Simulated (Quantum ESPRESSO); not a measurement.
# NiS: parallel and opposed starts

Aim: find out which collinear order of NiS costs least.

Calculated with Quantum ESPRESSO 7.5; PBE with U = 6 eV on Ni d (ortho-atomic projectors); plane waves with GBRV 1.5 PBE potentials, no spin-orbit coupling.

The database entry behind the starting cell differs from later determinations by our own check (about 0.4 % short), so it need not match the best structure at ambient conditions.

## Step 1: Set-up

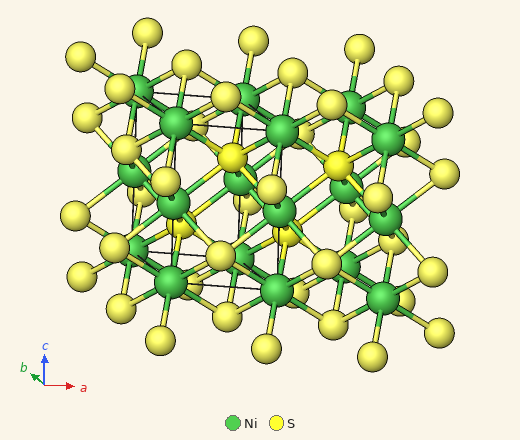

The starting structure, seen slightly off an axis (nickel green, sulfur yellow). 2×1×1 cells are drawn. Some periodic images of atoms are drawn too.

The cell comes from the Crystallography Open Database.

## Step 2: Run 1, typed as ferro ++

The signs are those of the starting moments on the seeded atoms, the atoms that are given a moment.

Input file pw.in:

```
&CONTROL
  calculation = 'scf'
  prefix = 'pwscf'
  outdir = './tmp'
  pseudo_dir = './pseudo'
  disk_io = 'nowf'
/
&SYSTEM
  ibrav = 0
  celldm(1) = 8
  nat = 4
  ntyp = 2
  ecutwfc = 40
  ecutrho = 280
  nbnd = 35
  occupations = 'smearing'
  smearing = 'fd'
  degauss = 0.00367493
  nspin = 2
  starting_magnetization(1) = 0.1111
  starting_magnetization(2) = 0
/
&ELECTRONS
  conv_thr = 8d-09
  electron_maxstep = 150
  mixing_beta = 0.3
/
ATOMIC_SPECIES
Ni     58.6934 ni_pbe_v1.4.uspp.F.UPF
S      32.0600 s_pbe_v1.4.uspp.F.UPF
CELL_PARAMETERS alat
   0.8090389971054    0.0000000000000    0.0000000000000
  -0.4045194985527    0.7006483241546    0.0000000000000
   0.0000000000000    0.0000000000000    1.2613921881877
ATOMIC_POSITIONS crystal
Ni      0.0000000000    0.0000000000    0.0000000000
Ni      0.0000000000    0.0000000000    0.5000000000
S       0.3333333333    0.6666666667    0.2500000000
S       0.6666666667    0.3333333333    0.7500000000
K_POINTS automatic
8 8 4 0 0 0
HUBBARD {ortho-atomic}
U Ni-3d 6.0000
```

Started as:

```sh
$ OMP_NUM_THREADS=1 mpirun -n 4 pw.x -nk 4 -in pw.in > pw.out
```

The log of the run:

```text
Program PWSCF v.7.5 starts

     Message from routine setup:
     using ibrav=0 with symmetry is DISCOURAGED, use correct ibrav instead

     K-points division:     npool     =       4
     Subspace diagonalization in iterative solution of the eigenvalue problem:

     G-vector sticks info
     --------------------
     sticks:   dense  smooth     PW     G-vecs:    dense   smooth      PW
     Sum         805     463    151                28913    12431    2165

     Using Slab Decomposition

     bravais-lattice index     =            0
     lattice parameter (alat)  =       8.0000  a.u.
     unit-cell volume          =     366.0915 (a.u.)^3
     number of atoms/cell      =            4
     number of atomic types    =            2
     number of electrons       =        48.00
     number of Kohn-Sham states=           35
     kinetic-energy cutoff     =      40.0000  Ry
     charge density cutoff     =     280.0000  Ry
     scf convergence threshold =      8.0E-09
     mixing beta               =       0.3000
     number of iterations used =            8  plain     mixing
     Exchange-correlation=  SLA  PW   PBX  PBC
                           (   1   4   3   4   0   0   0)
     Hubbard projectors: ortho-atomic
     Hubbard parameters of DFT+U (Dudarev formulation) in eV:
     U(Ni-3d) =  6.0000

     Internal variables: lda_plus_u =T, lda_plus_u_kind = 0

     Internal variables: orbital_resolved =F, hub_pot_fix =F, apply_U = F

     celldm(1)=   8.000000  celldm(2)=   0.000000  celldm(3)=   0.000000
     celldm(4)=   0.000000  celldm(5)=   0.000000  celldm(6)=   0.000000

     crystal axes: (cart. coord. in units of alat)
               a(1) = (   0.809039   0.000000   0.000000 )
               a(2) = (  -0.404519   0.700648   0.000000 )
               a(3) = (   0.000000   0.000000   1.261392 )

     reciprocal axes: (cart. coord. in units 2 pi/alat)
               b(1) = (  1.236034  0.713625 -0.000000 )
               b(2) = (  0.000000  1.427250  0.000000 )
               b(3) = (  0.000000 -0.000000  0.792775 )

     PseudoPot. # 1 for Ni read from file:
     ni_pbe_v1.4.uspp.F.UPF
     Pseudo is Ultrasoft + core correction, Zval = 18.0
     Generated by new atomic code, or converted to UPF format
     Using radial grid of  865 points,  6 beta functions with:
                l(1) =   0
                l(2) =   0
                l(3) =   1
                l(4) =   1
                l(5) =   2
                l(6) =   2
     Q(r) pseudized with 10 coefficients,  rinner =    0.980   0.980   0.980
                                                       0.980   0.980

     PseudoPot. # 2 for S  read from file:
     s_pbe_v1.4.uspp.F.UPF
     Pseudo is Ultrasoft + core correction, Zval =  6.0
     Generated by new atomic code, or converted to UPF format
     Using radial grid of  907 points,  6 beta functions with:
                l(1) =   0
                l(2) =   0
                l(3) =   1
                l(4) =   1
                l(5) =   2
                l(6) =   2
     Q(r) pseudized with  8 coefficients,  rinner =    1.300   1.300   1.300
                                                       1.300   1.300

     atomic species   valence    mass     pseudopotential
     Ni               18.00    58.69340     Ni( 1.00)
     S                 6.00    32.06000     S ( 1.00)

     Starting magnetic structure
     atomic species   magnetization
     Ni              0.111
     S               0.000

     24 Sym. Ops., with inversion, found (12 have fractional translation)

   Cartesian axes

     site n.     atom                  positions (alat units)
         1        Ni     tau(   1) = (   0.0000000   0.0000000   0.0000000  )
         2        Ni     tau(   2) = (   0.0000000   0.0000000   0.6306961  )
         3        S      tau(   3) = (  -0.0000000   0.4670989   0.3153480  )
         4        S      tau(   4) = (   0.4045195   0.2335494   0.9460441  )

     number of k points=    30  Fermi-Dirac smearing, width (Ry)=  0.0037
                       cart. coord. in units 2pi/alat
        k(    1) = (   0.0000000   0.0000000   0.0000000), wk =   0.0039062
        k(    2) = (   0.0000000   0.0000000   0.1981937), wk =   0.0078125
        k(    3) = (   0.0000000   0.0000000  -0.3963874), wk =   0.0039062
        k(    4) = (   0.0000000   0.1784062   0.0000000), wk =   0.0234375
        k(    5) = (   0.0000000   0.1784062   0.1981937), wk =   0.0468750
        [... 25 further k-points ...]

     Dense  grid:    28913 G-vectors     FFT dimensions: (  36,  36,  54)

     Smooth grid:    12431 G-vectors     FFT dimensions: (  27,  27,  48)

     Check: negative core charge=   -0.000010
     Generating pointlists ...
     new r_m :   0.2325 (alat units)  1.8598 (a.u.) for type    1
     new r_m :   0.2325 (alat units)  1.8598 (a.u.) for type    2

     Initial potential from superposition of free atoms

     starting charge      43.9999, renormalised to      48.0000

     STARTING HUBBARD OCCUPATIONS:

     =================== HUBBARD OCCUPATIONS ===================
     ------------------------ ATOM    1 ------------------------
     Tr[ns(  1)] (up, down, total) =   5.00000  3.00000  8.00000
     Atomic magnetic moment for atom   1 =   2.00000
     [... lines left out ...]
     ------------------------ ATOM    2 ------------------------
     Tr[ns(  2)] (up, down, total) =   5.00000  3.00000  8.00000
     Atomic magnetic moment for atom   2 =   2.00000
     [... lines left out ...]
     Number of occupied Hubbard levels =   16.0000

     Atomic wfc used for Hubbard projectors are orthogonalized

     Starting wfcs are   34 randomized atomic wfcs +    1 random wfcs

     Self-consistent Calculation

     iteration #  1     ecut=    40.00 Ry     beta= 0.30
     Davidson diagonalization with overlap
     ethr =  1.00E-02,  avg # of iterations =  6.1

     =================== HUBBARD OCCUPATIONS ===================
     ------------------------ ATOM    1 ------------------------
     Tr[ns(  1)] (up, down, total) =   1.35239  0.59208  1.94446
     Atomic magnetic moment for atom   1 =   0.76031
     [... lines left out ...]
     ------------------------ ATOM    2 ------------------------
     Tr[ns(  2)] (up, down, total) =   1.35239  0.59208  1.94446
     Atomic magnetic moment for atom   2 =   0.76031
     [... lines left out ...]
     Number of occupied Hubbard levels =    3.8889

     total energy              =    -705.86110934 Ry
     estimated scf accuracy    <      90.71744359 Ry

     total magnetization       =     1.34 Bohr mag/cell
     absolute magnetization    =     1.80 Bohr mag/cell

     iteration #  2     ecut=    40.00 Ry     beta= 0.30
     Davidson diagonalization with overlap
     ethr =  1.00E-02,  avg # of iterations =  3.0

     total energy              =    -732.21155389 Ry
     estimated scf accuracy    <      33.38834738 Ry

     total magnetization       =     0.13 Bohr mag/cell
     absolute magnetization    =     0.17 Bohr mag/cell

     iteration #  3     ecut=    40.00 Ry     beta= 0.30
     Davidson diagonalization with overlap
     ethr =  1.00E-02,  avg # of iterations =  2.0

     total energy              =    -733.09016141 Ry
     estimated scf accuracy    <       7.49481933 Ry

     total magnetization       =     0.40 Bohr mag/cell
     absolute magnetization    =     0.43 Bohr mag/cell

     [... further iterations left out ...]

     iteration # 22     ecut=    40.00 Ry     beta= 0.30
     Davidson diagonalization with overlap
     ethr =  7.79E-10,  avg # of iterations =  1.8

     total energy              =    -734.45915313 Ry
     estimated scf accuracy    <       0.00000013 Ry

     total magnetization       =     3.89 Bohr mag/cell
     absolute magnetization    =     3.91 Bohr mag/cell

     iteration # 23     ecut=    40.00 Ry     beta= 0.30
     Davidson diagonalization with overlap
     ethr =  2.76E-10,  avg # of iterations =  1.3

     total energy              =    -734.45915323 Ry
     estimated scf accuracy    <       0.00000003 Ry

     total magnetization       =     3.89 Bohr mag/cell
     absolute magnetization    =     3.91 Bohr mag/cell

     iteration # 24     ecut=    40.00 Ry     beta= 0.30
     Davidson diagonalization with overlap
     ethr =  5.63E-11,  avg # of iterations =  2.1

     total energy              =    -734.45915327 Ry
     estimated scf accuracy    <       0.00000001 Ry

     total magnetization       =     3.89 Bohr mag/cell
     absolute magnetization    =     3.91 Bohr mag/cell

     iteration # 25     ecut=    40.00 Ry     beta= 0.30
     Davidson diagonalization with overlap
     ethr =  2.83E-11,  avg # of iterations =  1.0

     Magnetic moment per site  (integrated on atomic sphere of radius R)
     atom   1 (R=0.232)  charge= 16.3126  magn=  1.5552
     atom   2 (R=0.232)  charge= 16.3126  magn=  1.5552
     atom   3 (R=0.232)  charge=  4.1661  magn=  0.2715
     atom   4 (R=0.232)  charge=  4.1661  magn=  0.2715

     End of self-consistent calculation

     =================== HUBBARD OCCUPATIONS ===================
     ------------------------ ATOM    1 ------------------------
     Tr[ns(  1)] (up, down, total) =   4.94586  3.42735  8.37322
     Atomic magnetic moment for atom   1 =   1.51851
     [... lines left out ...]
     ------------------------ ATOM    2 ------------------------
     Tr[ns(  2)] (up, down, total) =   4.94586  3.42735  8.37322
     Atomic magnetic moment for atom   2 =   1.51851
     [... lines left out ...]
     Number of occupied Hubbard levels =   16.7464

     [... lines left out ...]
     the Fermi energy is    12.9726 ev

!    total energy              =    -734.45915329 Ry
     estimated scf accuracy    <          2.3E-09 Ry
     smearing contrib. (-TS)   =      -0.00052373 Ry
     internal energy E=F+TS    =    -734.45862956 Ry

     The total energy is F=E-TS. E is the sum of the following terms:
     one-electron contribution =    -516.40440575 Ry
     hartree contribution      =     282.50414285 Ry
     xc contribution           =     -88.36968181 Ry
     ewald contribution        =    -412.40287979 Ry
     Hubbard energy            =       0.21419494 Ry

     total magnetization       =     3.89 Bohr mag/cell
     absolute magnetization    =     3.91 Bohr mag/cell

     convergence has been achieved in  25 iterations

=------------------------------------------------------------------------------=
   JOB DONE.
=------------------------------------------------------------------------------=
```

The job ended after 39 s (4 MPI ranks of Arm Neoverse V2, shared host; peak memory 0.41 GiB).

Spin moment in the atom's sphere by atom:

| atom | spin moment in the atom's sphere (μB) |
| --- | --- |
| Ni1 | 1.56 |
| Ni2 | 1.56 |
| S3 | 0.27 |
| S4 | 0.27 |

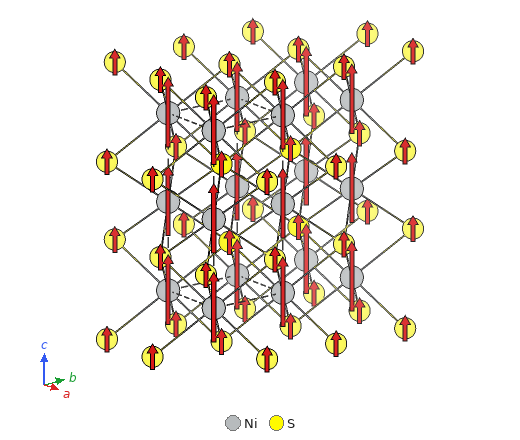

Spin moment in the atom's sphere as arrows, the longest 1.56 μB. Up and down stand for the sign. Arrows give size and sign along the axis of quantisation, drawn up and down the page. Each arrow also spans its atom, so small moments look longer than they are. 1×2×1 cells are drawn. Some periodic images of atoms are drawn too.

Read from the output:

| Property | Result |
| --- | --- |
| smearing term TS | 0.007126 eV |
| magnetization | 3.891 μB |
| absolute magnetization | 3.909 μB |
| final state | ferromagnetic |

(Part 1 of 3 ends here.)

[Logs and program files are shortened in this print: banners, set-up blocks, solver, clock and traceback lines can be left out without a mark of their own.]

[Logs are printed without paths, hosts, clocks, repeated set-up lines and the standing remarks that a program may print on its own settings, such as how far it seeks lower states.]

[Hosts, paths, dates, database ids (printed as entryN), source tags and the programs' standing remarks are cut or masked in the printed files.]

[Where a cell is said to come from a database of computed structures, the database is the Materials Project.]
